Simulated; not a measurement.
# F_N (+1) in a 72-atom cell of GaN (P6_3mc)

Wanted: the geometry of F_N at charge +1 in GaN (P6_3mc), and the states that it brings. We take a cell of 72 host atoms with 1 N taken out and 1 F put in.

Method: plane-wave PAW DFT, r2SCAN; relaxation and single points of a defect supercell at fixed charge in a uniform background.

## 1. The starting structure

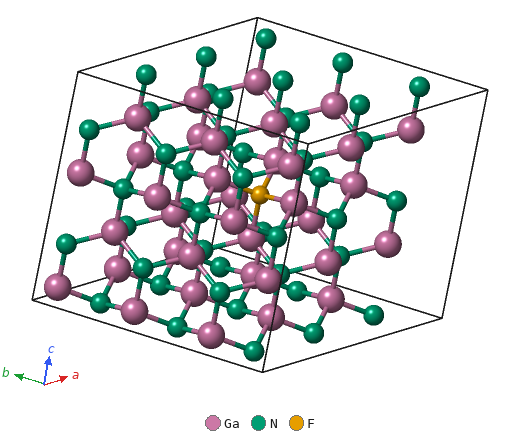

The cell as given, from a free direction (gallium pink, nitrogen teal, fluorine orange). Some periodic images of atoms are drawn too.

The cell holds 72 atoms: 36 Ga, 35 N and 1 F. Its edges and angles: a = 9.550 Å, b = 9.550 Å, c = 10.368 Å, α = 90.0°, β = 90.0°, γ = 120.0°. It derives from GaN (space group P6_3mc). Nearest the centre at fractional (0.556, 0.444, 0.438): F35 at 0.00 Å, Ga26 at 1.95 Å, Ga58 at 1.95 Å, Ga34 at 1.95 Å, Ga33 at 1.95 Å, N28 at 3.18 Å, N32 at 3.18 Å, N60 at 3.18 Å. The cell carries charge +1.

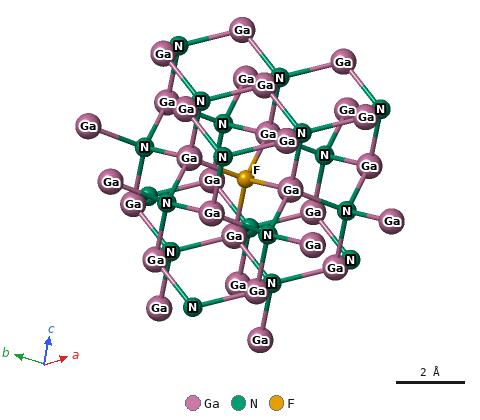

The atoms within 5 Å of the centre.

Structure file:

```xyz
72
Lattice="9.5498 0.0000 0.0000 -4.7749 8.2704 0.0000 0.0000 0.0000 10.3677" Properties=species:S:1:pos:R:3 pbc="T T T"
Ga    1.5916    0.9189    2.5873
Ga    0.0000    1.8379    5.1792
N     1.5916    0.9189    4.5405
N     0.0000    1.8379    1.9486
Ga    1.5916    0.9189    7.7711
Ga    0.0000    1.8379   10.3630
N     1.5916    0.9189    9.7243
N     0.0000    1.8379    7.1324
Ga    0.0000    3.6757    2.5873
Ga   -1.5916    4.5947    5.1792
N     0.0000    3.6757    4.5405
N    -1.5916    4.5947    1.9486
Ga    0.0000    3.6757    7.7711
Ga   -1.5916    4.5947   10.3630
N     0.0000    3.6757    9.7243
N    -1.5916    4.5947    7.1324
Ga   -1.5916    6.4325    2.5873
Ga   -3.1833    7.3515    5.1792
N    -1.5916    6.4325    4.5405
N    -3.1833    7.3515    1.9486
Ga   -1.5916    6.4325    7.7711
Ga   -3.1833    7.3515   10.3630
N    -1.5916    6.4325    9.7243
N    -3.1833    7.3515    7.1324
Ga    4.7749    0.9189    2.5873
Ga    3.1833    1.8379    5.1792
N     4.7749    0.9189    4.5405
N     3.1833    1.8379    1.9486
Ga    4.7749    0.9189    7.7711
Ga    3.1833    1.8379   10.3630
N     4.7749    0.9189    9.7243
N     3.1833    1.8379    7.1324
Ga    3.1833    3.6757    2.5873
Ga    1.5916    4.5947    5.1792
F     3.1833    3.6757    4.5405
N     1.5916    4.5947    1.9486
Ga    3.1833    3.6757    7.7711
Ga    1.5916    4.5947   10.3630
N     3.1833    3.6757    9.7243
N     1.5916    4.5947    7.1324
Ga    1.5916    6.4325    2.5873
Ga    0.0000    7.3515    5.1792
N     1.5916    6.4325    4.5405
N     0.0000    7.3515    1.9486
Ga    1.5916    6.4325    7.7711
Ga    0.0000    7.3515   10.3630
N     1.5916    6.4325    9.7243
N     0.0000    7.3515    7.1324
Ga    7.9582    0.9189    2.5873
Ga    6.3665    1.8379    5.1792
N     7.9582    0.9189    4.5405
N     6.3665    1.8379    1.9486
Ga    7.9582    0.9189    7.7711
Ga    6.3665    1.8379   10.3630
N     7.9582    0.9189    9.7243
N     6.3665    1.8379    7.1324
Ga    6.3665    3.6757    2.5873
Ga    4.7749    4.5947    5.1792
N     6.3665    3.6757    4.5405
N     4.7749    4.5947    1.9486
Ga    6.3665    3.6757    7.7711
Ga    4.7749    4.5947   10.3630
N     6.3665    3.6757    9.7243
N     4.7749    4.5947    7.1324
Ga    4.7749    6.4325    2.5873
Ga    3.1833    7.3515    5.1792
N     4.7749    6.4325    4.5405
N     3.1833    7.3515    1.9486
Ga    4.7749    6.4325    7.7711
Ga    3.1833    7.3515   10.3630
N     4.7749    6.4325    9.7243
N     3.1833    7.3515    7.1324
```

The host's dielectric constants go in as inputs: (5.83, 5.83, 6.02) for the electrons alone, (10.10, 10.10, 11.19) with the ions, computed on the host (DFPT, PBEsol, on the r2SCAN cell), and a cell off the functional's own equilibrium shifts the ionic part.

The cell's shortest repeat is 9.5 Å.

The run is spin-polarised, with the moment locked to 1 μB.

## 2. Relaxing the atoms, r2SCAN

Random displacements of about 0.05 Å break the site symmetry at the start, so that the relaxation can reach a distorted minimum if there is one. Forces are taken at one point at (¼, ¼, ¼). The cell holds 1 electron fewer than the neutral one, with a uniform background that keeps it neutral on the whole. The electron count is odd, so at least one spin is unpaired; this run locks the moment at 1 μB.

qp1_M1.relax/input.yaml reads:

```yaml
crystal:
  lattice:
    - [3.18327254, 0.0, 0.0]
    - [-1.59163627, 2.75679489, 0.0]
    - [0.0, 0.0, 5.18383161]
  atoms:
    - { symbol: Ga, position: [0.66666667, 0.33333333, 0.49910624] }
    - { symbol: Ga, position: [0.33333333, 0.66666667, 0.99910624] }
    - { symbol: "N", position: [0.66666667, 0.33333333, 0.87589376] }
    - { symbol: "N", position: [0.33333333, 0.66666667, 0.37589376] }
  supercell: [3, 3, 2]
  defects: [{ substitution: { at: 34, symbol: F } }]
total_charge: 1
basis:
  ecutwfc: 500
  xc_grid: 2
hamiltonian:
  xc: r2scan
  pseudopotentials: { kind: paw, paw: { folder: soft_1 } }
kpoints:
  mp_grid: { grid: [1, 1, 1], shift: [0.25, 0.25, 0.25] }
magnetization:
  spin_polarized: true
  initial_magnetization: 1
  spin_locking: { lock_magnetization: hard }
scf:
  occupations: { method: fixed }
  max_iter: 100
output:
  forces: true
  charged_corrections: { epsilon: [5.83, 5.83, 6.02], static_epsilon: [10.1, 10.1, 11.19] }
relax:
  f_tol: 0.02
  max_steps: 80
  random_displacement: { amplitude: 0.05, seed: 9211 }
checkpoint:
  write: "../qp1_M1.relax.run"
  compress: false
  write_wavefunctions: true
  write_every: 100000
```

The run is started by

```console
$ dft run input.yaml --threads 4 --pin off --max-ram 15073MiB --backend cpu --events-out ev --progress --plain --runs-dir out
```

Numbers of over 12 decimals in the logs are rounded to 6 here.

The log of the run:

```text
[... repeated set-up lines and file paths are left out, and long positions are rounded to six places ...]
Warning: This run holds its total moment fixed (magnetization.spin_locking.lock_magnetization: hard) and mixes its density by anderson or broyden (scf.mixing.algorithm, typed or taken by auto). [...]
Engine: dft, aarch64-unknown-linux-gnu
Pseudopotentials: kind: paw
Pseudopotential: Ga, paw, valence charge 13, recommended cutoff 500 eV (meta_gga), soft_1/Ga.paw
Pseudopotential: N, paw, valence charge 5, recommended cutoff 500 eV (meta_gga), soft_1/N.paw
Pseudopotential: F, paw, valence charge 7, recommended cutoff 500 eV (meta_gga), soft_1/F.paw
Functional definition: r2SCAN
  parameter k0 = 0.174
  parameter k1 = 0.065
  parameter a1 = 4.9479
  exchange = r2scan_x(k0 = k0, k1 = k1, a1 = a1)
  correlation = r2scan_c
Crystal: 72 atoms, lattice volume = 818.845 Å³
Basis set: ecut = 500 eV, 20899 PW (Γ), exchange–correlation on 144×144×160 points (8 copies of the dense FFT grid, shifted against one another)
Bands: 397, of which v1, the nominal top of the filled ones, is band 325 counted from 1 (324 counted from 0)
Symmetry: 1 space group operations
k-points: 1
Non-local potential: Ga, projectors of the file, l = 0: 2, l = 1: 2, l = 2: 3, l = 3: 1
Non-local potential: N, projectors of the file, l = 0: 2, l = 1: 2, l = 2: 1
Non-local potential: F, projectors of the file, l = 0: 2, l = 1: 2, l = 2: 1
PAW form: soft (Blöchl's): semilocal exchange-correlation on the pseudo side does not see the compensation charge
PAW frozen core: Ga, regenerated for the run's functional (the file was generated under x = pbe(κ = 0.804, μ = 0.219515), c = pbe(β = 0.066725))
PAW frozen core: N, regenerated for the run's functional (the file was generated under x = pbe(κ = 0.804, μ = 0.219515), c = pbe(β = 0.066725))
PAW frozen core: F, regenerated for the run's functional (the file was generated under x = pbe(κ = 0.804, μ = 0.219515), c = pbe(β = 0.066725))
PAW one-centre angular grid: Ga, 590 points (default); XC on 160 Gauss nodes
PAW one-centre angular grid: N, 302 points (default); XC on 160 Gauss nodes
PAW one-centre angular grid: F, 302 points (default); XC on 160 Gauss nodes
Initial density: superposition of atomic densities (chi_scale 0.1, normalization cell, long waves kept (reshape's long-wave potential 0.53 eV rms))
Starting moments: Σ|m| = 1 μB on 72 of 72 sites
Initial wavefunctions: pseudopotential atomic-orbital guess
Functional: x = r2scan, c = r2scan; τ floored in thin density (d = 2e-4 eV/Å³)
SCF iter   1: F=—  HF=-150822.102525 eV  |F-HF|=—  |Δ(HF+E_count)|=         —  Δρ=7.57e-2 (↑7.41e-2 ↓7.57e-2)  dr2=1.98e2  dr2_τ=3.07e0  dr2_m=2.11e-2  M=1.000 μB ∫|m|=1.035 μB  β_m=1.20  ethr=3.10e-3  ⟨swp⟩=4.0  Hψ=2094  notcnv=0  defer=136
preconditioner: auto → Resta (q_TF=auto, 2.625 Å⁻¹)  ε∞=4.3  [insulator: Δε(μ)=0.764 eV  Ē_g=18.098 eV  n_scr=236 (ndim 8)  ℏωp=33.1 eV  f_vac=0.000  ε∞_Penn≈4.3]
spin=Collinear: Resta preconditioning applied to the charge; magnetization (m = ρ↑ − ρ↓) channel mixes plain (no charge-response kernel on spin).
SCF iter   2: F=—  HF=-150788.934210 eV  |F-HF|=—  |Δ(HF+E_count)|=    3.32e1  Δρ=3.95e-2 (↑3.95e-2 ↓3.91e-2)  dr2=4.83e1  dr2_τ=2.88e-1  dr2_m=5.57e-3  M=1.000 μB ∫|m|=1.097 μB  β_m=1.20  ethr=3.10e-3  ⟨swp⟩=5.0  Hψ=1907  notcnv=0  defer=138  κ⁻¹=1.0e0(r=1)
SCF iter   3: F=—  HF=-150782.815772 eV  |F-HF|=—  |Δ(HF+E_count)|=    6.12e0  Δρ=2.23e-2 (↑2.23e-2 ↓2.23e-2)  dr2=1.20e1  dr2_τ=6.17e-2  dr2_m=7.94e-3  M=1.000 μB ∫|m|=1.197 μB  β_m=1.20  ethr=3.10e-3  ⟨swp⟩=3.5  Hψ=1104  notcnv=0  defer=140  κ⁻¹=8.1e-2(r=2)
SCF iter   4: F=—  HF=-150781.708153 eV  |F-HF|=—  |Δ(HF+E_count)|=    1.11e0  Δρ=1.07e-2 (↑1.07e-2 ↓1.07e-2)  dr2=2.34e0  dr2_τ=2.17e-2  dr2_m=5.28e-3  M=1.000 μB ∫|m|=1.221 μB  β_m=1.20  ethr=1.85e-3  ⟨swp⟩=4.0  Hψ=1248  notcnv=0  defer=140  κ⁻¹=6.4e-3(r=3)
SCF iter   5: F=—  HF=-150781.440102 eV  |F-HF|=—  |Δ(HF+E_count)|=   2.68e-1  Δρ=3.83e-3 (↑3.68e-3 ↓3.83e-3)  dr2=3.23e-1  dr2_τ=3.07e-3  dr2_m=5.22e-3  M=1.000 μB ∫|m|=1.115 μB  β_m=1.20  ethr=3.61e-4  ⟨swp⟩=4.0  Hψ=1531  notcnv=0  defer=141  κ⁻¹=1.9e-3(r=4)
SCF iter   6: F=—  HF=-150781.483902 eV  |F-HF|=—  |Δ(HF+E_count)|=   4.38e-2  Δρ=2.13e-3 (↑2.13e-3 ↓2.04e-3)  dr2=8.70e-2  dr2_τ=6.57e-4  dr2_m=7.61e-4  M=1.000 μB ∫|m|=1.133 μB  β_m=1.20  ethr=4.98e-5  ⟨swp⟩=3.5  Hψ=1100  notcnv=0  defer=141  κ⁻¹=4.0e-4(r=5)
SCF iter   7: F=—  HF=-150781.514155 eV  |F-HF|=—  |Δ(HF+E_count)|=   3.03e-2  Δρ=1.34e-3 (↑1.33e-3 ↓1.34e-3)  dr2=3.26e-2  dr2_τ=1.94e-4  dr2_m=3.06e-4  M=1.000 μB ∫|m|=1.143 μB  β_m=1.20  ethr=1.34e-5  ⟨swp⟩=3.0  Hψ=1314  notcnv=0  defer=141  κ⁻¹=1.3e-4(r=6)
SCF iter   8: F=—  HF=-150781.527218 eV  |F-HF|=—  |Δ(HF+E_count)|=   1.31e-2  Δρ=4.70e-4 (↑4.60e-4 ↓4.70e-4)  dr2=3.68e-3  dr2_τ=3.96e-5  dr2_m=2.03e-5  M=1.000 μB ∫|m|=1.142 μB  β_m=1.20  ethr=5.02e-6  ⟨swp⟩=3.0  Hψ=1314  notcnv=0  defer=141  κ⁻¹=2.5e-5(r=7)
SCF iter   9: F=—  HF=-150781.527742 eV  |F-HF|=—  |Δ(HF+E_count)|=   5.24e-4  Δρ=1.84e-4 (↑1.68e-4 ↓1.84e-4)  dr2=6.90e-4  dr2_τ=4.30e-6  dr2_m=3.17e-6  M=1.000 μB ∫|m|=1.139 μB  β_m=1.20  ethr=5.66e-7  ⟨swp⟩=2.5  Hψ=1448  notcnv=0  defer=141  κ⁻¹=3.1e-6(r=8)
SCF iter  10: F=—  HF=-150781.528124 eV  |F-HF|=—  |Δ(HF+E_count)|=   3.82e-4  Δρ=8.46e-5 (↑8.39e-5 ↓8.46e-5)  dr2=1.48e-4  dr2_τ=1.92e-6  dr2_m=1.11e-6  M=1.000 μB ∫|m|=1.140 μB  β_m=1.20  ethr=1.06e-7  ⟨swp⟩=2.0  Hψ=1281  notcnv=0  defer=141  κ⁻¹=3.3e-6(r=8)
SCF iter  11: F=—  HF=-150781.528264 eV  |F-HF|=—  |Δ(HF+E_count)|=   1.40e-4  Δρ=4.02e-5 (↑4.02e-5 ↓3.99e-5)  dr2=2.32e-5  dr2_τ=2.38e-7  dr2_m=6.21e-7  M=1.000 μB ∫|m|=1.140 μB  β_m=1.20  ethr=2.28e-8  ⟨swp⟩=2.0  Hψ=1306  notcnv=0  defer=141  κ⁻¹=2.1e-6(r=8)
SCF iter  12: F=—  HF=-150781.528293 eV  |F-HF|=—  |Δ(HF+E_count)|=   2.85e-5  Δρ=2.73e-5 (↑2.67e-5 ↓2.73e-5)  dr2=1.16e-5  dr2_τ=7.64e-8  dr2_m=4.35e-8  M=1.000 μB ∫|m|=1.139 μB  β_m=1.20  ethr=1.54e-9  ⟨swp⟩=3.5  Hψ=2099  notcnv=0  κ⁻¹=1.4e-6(r=8)
SCF iter  13: F=-150781.528303 eV  HF=-150781.528302 eV  |F-HF|=1.95e-7  |Δ(HF+E_count)|=   9.73e-6  Δρ=1.00e-5 (↑1.00e-5 ↓9.21e-6)  dr2=1.93e-6  dr2_τ=1.37e-8  dr2_m=3.37e-8  M=1.000 μB ∫|m|=1.139 μB  ethr=1.54e-9  ⟨swp⟩=3.0  Hψ=2068  notcnv=0
SCF 1 converged in 13 iterations: F = -150781.528303 eV  dr2 = 1.93e-6
  greatest PAW one-centre occupation: 0.995 electrons in one spin orbital (limit 2), on the Ga atom at site 32 (counted from 0), in its partial waves of l = 2
[...]
SCF iter   3: F=—  HF=-150784.488479 eV  |F-HF|=—  |Δ(HF+E_count)|=   6.49e-5  Δρ=7.13e-5 (↑6.90e-5 ↓7.13e-5)  dr2=9.84e-5  dr2_τ=1.09e-6  dr2_m=1.76e-7  M=1.000 μB ∫|m|=1.125 μB  β_m=1.20  ethr=6.20e-8  ⟨swp⟩=2.0  Hψ=1233  notcnv=0  defer=135  κ⁻¹=1.2e-1(r=2)
SCF iter   4: F=—  HF=-150784.488974 eV  |F-HF|=—  |Δ(HF+E_count)|=   4.95e-4  Δρ=1.73e-5 (↑1.73e-5 ↓1.71e-5)  dr2=5.86e-6  dr2_τ=8.92e-8  dr2_m=3.47e-8  M=1.000 μB ∫|m|=1.125 μB  β_m=1.20  ethr=1.52e-8  ⟨swp⟩=2.0  Hψ=1305  notcnv=0  defer=135  κ⁻¹=2.2e-3(r=3)
SCF iter   5: F=—  HF=-150784.488975 eV  |F-HF|=—  |Δ(HF+E_count)|=   1.51e-6  Δρ=1.02e-5 (↑1.02e-5 ↓9.67e-6)  dr2=2.07e-6  dr2_τ=2.07e-8  dr2_m=1.54e-8  M=1.000 μB ∫|m|=1.125 μB  β_m=1.20  ethr=9.03e-10  ⟨swp⟩=2.0  Hψ=1308  notcnv=0  defer=135  κ⁻¹=8.7e-4(r=4)
SCF iter   6: F=—  HF=-150784.488976 eV  |F-HF|=—  |Δ(HF+E_count)|=   5.79e-7  Δρ=4.75e-6 (↑4.49e-6 ↓4.75e-6)  dr2=5.61e-7  dr2_τ=3.98e-9  dr2_m=5.47e-9  M=1.000 μB ∫|m|=1.125 μB  β_m=1.20  ethr=3.19e-10  ⟨swp⟩=2.0  Hψ=1303  notcnv=0  defer=135  κ⁻¹=2.0e-4(r=5)
SCF iter   7: F=—  HF=-150784.488976 eV  |F-HF|=—  |Δ(HF+E_count)|=   4.71e-9  Δρ=1.99e-6 (↑1.94e-6 ↓1.99e-6)  dr2=6.63e-8  dr2_τ=1.13e-9  dr2_m=1.98e-9  M=1.000 μB ∫|m|=1.125 μB  β_m=1.20  ethr=1.54e-11  ⟨swp⟩=1.5  Hψ=2218  notcnv=0  κ⁻¹=6.2e-5(r=6)
SCF iter   8: F=-150784.488976 eV  HF=-150784.488976 eV  |F-HF|=2.76e-8  |Δ(HF+E_count)|=   1.51e-8  Δρ=1.27e-6 (↑1.23e-6 ↓1.27e-6)  dr2=1.68e-8  dr2_τ=5.94e-10  dr2_m=1.02e-10  M=1.000 μB ∫|m|=1.125 μB  ethr=1.02e-11  ⟨swp⟩=3.0  Hψ=2022  notcnv=0
SCF 11 converged in 8 iterations: F = -150784.488976 eV  dr2 = 1.68e-8
relax step  11: F+E_penalty+E_count = -150784.48897592 eV  Δ(F+E_penalty+E_count) = -2.349e-4 eV  max|allowed force component| = 3.256e-3 eV/Å  Δτ_max = 0.0069 Å  (8 SCF iters, accepted)
NSCF: frozen V_eff on 1 k-points
the band table was solved once a step of the walk had ended and its energy, with any forces and stress, was formed, with the checks that follow a solve (2980 applications of the Hamiltonian). They found nothing against the state; [...]
iter 1 solved again at ethr=2.59e-12 eV; its pass at ethr=3.10e-3 eV (dr2=1.68e-8 eV) is discarded
SCF iter   1: F=—  HF=-150784.488976 eV  |F-HF|=—  |Δ(HF+E_count)|=         —  Δρ=1.27e-6 (↑1.23e-6 ↓1.27e-6)  dr2=1.68e-8  dr2_τ=5.93e-10  dr2_m=1.02e-10  M=1.000 μB ∫|m|=1.125 μB  β_m=1.20  ethr=2.59e-12  ⟨swp⟩=2.0  Hψ=2776  notcnv=0
SCF iter   2: F=-150784.488976 eV  HF=-150784.488976 eV  |F-HF|=1.60e-8  |Δ(HF+E_count)|=   1.49e-8  Δρ=9.12e-7 (↑9.03e-7 ↓9.12e-7)  dr2=9.47e-9  dr2_τ=2.91e-10  dr2_m=7.23e-12  M=1.000 μB ∫|m|=1.125 μB  ethr=2.59e-12  ⟨swp⟩=3.0  Hψ=1777  notcnv=0
SCF 12 converged in 2 iterations: F = -150784.488976 eV  dr2 = 9.47e-9
NSCF: frozen V_eff on 1 k-points
the band table was solved once a step of the walk had ended and its energy, with any forces and stress, was formed, with the checks that follow a solve (2221 applications of the Hamiltonian). They found nothing against the state; [...]
SCF converged after 2 iterations
Stability not checked: this state was not tested for a lower state beside it, because the mixer in use, unlike msr1, does not test its closes by its own steps (another_mixer; see scf.mixing.algorithm and scf.lower_state_search)
Magnetization: 1.0000 μB (325.0000 up, 324.0000 down)
Absolute magnetization: 1.1210 μB (∫|ρ↑−ρ↓|, with the PAW one-centre terms)
Spin contamination: 0.0037 ħ² per cell (⟨S²⟩ above its minimum at these occupations)
Per-site moments (μB) at R_I (Å): [(-8.30812946122879e-5, 0.799510), (-2.8857659699874265e-5, 0.801020), (0.018614, 0.785031), [... 69 left out ...]
Free energy (F): -150784.488976 eV
Harris-Foulkes:  -150784.488976 eV  (|F-HF|=1.60e-8)
Internal energy: -150784.488976 eV  (E = F + TS)
E sigma→0 (E₀):  -150784.488976 eV
Fermi energy:    11.413828 (↑ 11.413828, ↓ 9.119272) eV
--- Per-component energies (eV) ---
  E_band       = -586.703288
  E_kinetic    = 8718.995138
  E_local      = -51390.405381  (includes V_loc(G=0)·N_el)
  E_nonlocal   = -1860.493444
  E_hartree    = 32525.534572
  E_xc         = -4180.905252
  E_vxc        = -5058.765107  (∫ρ·V_xc dr)
  E_paw        = -77164.687168  (= ΣΔE_a)
  E_vpaw       = -16324.393229  (= ΣTr[D̂ρ^β])
  E_aug_tail   = 0.001193  (compensation charges beyond the density's cutoff)
  E_vtau       = 277.288632  (kinetic-family band-sum trace: ∫τ·v_τ [+ j·A + Jᵃ·Aᵃ] dr)
  E_ewald      = -57407.952122
  E_core_change = -24.576512  (= ΣΔE_core)
  E_smearing   = -0.000000  (= −TS)
  E_closure    = 0.000000  (closes the sum)
  E_deformation_potential = 18.069634  (in the stress; not in F)
  Σ components = -150784.488976   (vs F -150784.488976, Δ=0.00e0)
--- Forces (eV/Å), atoms counted from 1 ---
  atom   1  Ga    -0.00084509    -0.00038020     0.00040778
  atom   2  Ga     0.00025941    -0.00206904    -0.00048240
  [... 23 atoms left out ...]
  atom  26  Ga     0.00035848     0.00039876    -0.00111942
  [... 1 atom left out ...]
  atom  28  N      0.00029603     0.00114306     0.00105661
  [... 3 atoms left out ...]
  atom  32  N      0.00030864     0.00058953    -0.00141376
  atom  33  Ga     0.00026938    -0.00077093    -0.00044566
  atom  34  Ga    -0.00114725     0.00102364     0.00015464
  atom  35  F      0.00017636    -0.00031181     0.00007326
  atom  36  N      0.00104761     0.00023224     0.00163904
  [... 21 atoms left out ...]
  atom  58  Ga    -0.00115035     0.00063854    -0.00076593
  [... 1 atom left out ...]
  atom  60  N     -0.00038902    -0.00004333     0.00086705
  [... 3 atoms left out ...]
  atom  64  N      0.00060981     0.00009962     0.00135335
  [... 8 atoms left out ...]
  max |Σ_I F_I| component: 7.32e-3 eV/Å
--- Charged-cell corrections in eV (Makov–Payne, q = +1.000 e, ε = [10.100, 10.100, 11.190]) ---
  F (periodic)     = -150784.488976  (uncorrected; the corrections below are reported, never added to it)
  E_corr1          = +0.209877  (monopole, q²α_M/2ε̄L, of the cell on which ε is isotropic)
  F Makov-Payne    = -150784.279099  (F + E_corr1; no measured alignment; for a localised charge, not one spread in a band: unchecked)
  no potential alignment in this run, which stands beside a crystal: run the host's input off dft write-host-input, and read the two finished runs by dft place-levels (neither reads a slab, a wire or a sheet, whose cell leaves a vacuum)
--- Band table (eV) ---
  k-point 0 ↑: bands = ["-16.8799", "-7.1594", "-6.9722", "-6.9504", [... 389 left out ...] "18.5504", "18.5872", "18.8539", "18.8999"]
  k-point 0 ↓: bands = ["-16.7508", "-7.1478", "-6.9604", "-6.9369", [... 389 left out ...] "18.5725", "18.6183", "18.8752", "18.9320"]
--- Relaxed structure (11 steps of the walk, 11 accepted, 0 SCFs on fresh bases) ---
  F+E_penalty+E_count = -150784.48897592 eV   max|allowed force component| = 3.256e-3 eV/Å
  atoms:
    - { symbol: Ga, position: [0.220294, 0.108989, 0.249957] }
    - { symbol: Ga, position: [0.109280, 0.221343, 0.500689] }
    [... 23 atoms left out ...]
    - { symbol: Ga, position: [0.431149, 0.198410, 0.506093] }
    [... 1 atom left out ...]
    - { symbol: N, position: [0.441997, 0.217846, 0.185589] }
    [... 3 atoms left out ...]
    - { symbol: N, position: [0.445014, 0.222756, 0.688934] }
    - { symbol: Ga, position: [0.552815, 0.442228, 0.222594] }
    - { symbol: Ga, position: [0.433898, 0.565746, 0.506189] }
    - { symbol: F, position: [0.485375, 0.405767, 0.411300] }
    - { symbol: N, position: [0.442627, 0.556416, 0.185906] }
    [... 21 atoms left out ...]
    - { symbol: Ga, position: [0.782571, 0.559333, 0.506770] }
    [... 1 atom left out ...]
    - { symbol: N, position: [0.777831, 0.555280, 0.188296] }
    [... 3 atoms left out ...]
    - { symbol: N, position: [0.783367, 0.558150, 0.695130] }
    [... 8 atoms left out ...]
```

The job ended after 15 min (4 threads of Arm Neoverse V1, shared host; peak memory 4.9 GiB).

[end of part 1 of 2]

[Logs are printed without paths, hosts, clocks, repeated set-up lines and the standing remarks that a program may print on its own settings, such as how far it seeks lower states.]

[Hosts, paths, dates, database ids (printed as entryN), source tags and the programs' standing remarks are cut or masked in the printed files.]

[A defect's name tells the site on which it was built; relaxed atoms can leave that site.]

[For some hosts the program warned that the k-mesh of the response run may be too coarse for force constants and the static dielectric constant; such warnings are not shown here.]
